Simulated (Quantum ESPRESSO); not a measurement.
# Which phonons couple to the electrons of Rb

Rb, cubic, space group Fm3̄m (No. 225), a = 6.787 Å. Computed with LDA in Quantum ESPRESSO: phonons by linear response on 2 × 2 × 2 wavevectors, at the computed lattice constants.

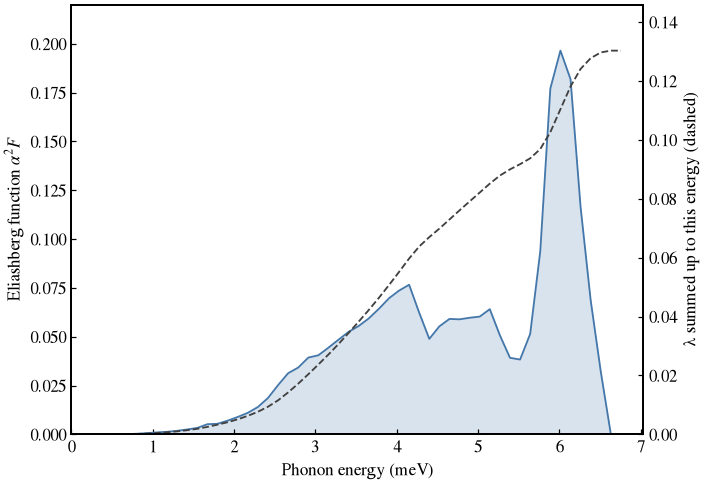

α²F counts the phonons at each energy, weighted by how strongly they scatter electrons at the Fermi level; λ is twice the integral of α²F(ω)/ω. The dashed line ends at λ = 0.13. Half of it comes from phonons under 4.3 meV, although α²F peaks at 6.0 meV: each phonon counts with one over its energy. The logarithmic mean of the phonon energies, weighted by the coupling, is 4.2 meV.

This is not the usual form of Rb, which has the space group Im3̄m.

Measured cost of this study's runs, whether or not they are used above (LDA, Rb, 1 atom, k-mesh 8×8×8, cutoff 42 Ry, q-mesh 2×2×2), on shared hosts:

| program | run | hardware | wall time |
| --- | --- | --- | --- |
| Quantum ESPRESSO's ph.x | phonons by linear response | 2 MPI ranks of Arm Neoverse V1 | 2.8 min |
| Quantum ESPRESSO's matdyn.x | phonon density of states, Eliashberg function | 1 thread of Arm Neoverse V1 | 1 s |

Each time is that of one step. Some steps read the files of earlier runs, which need not all be listed here.

[This study's Quantum ESPRESSO runs used version 7.5.]
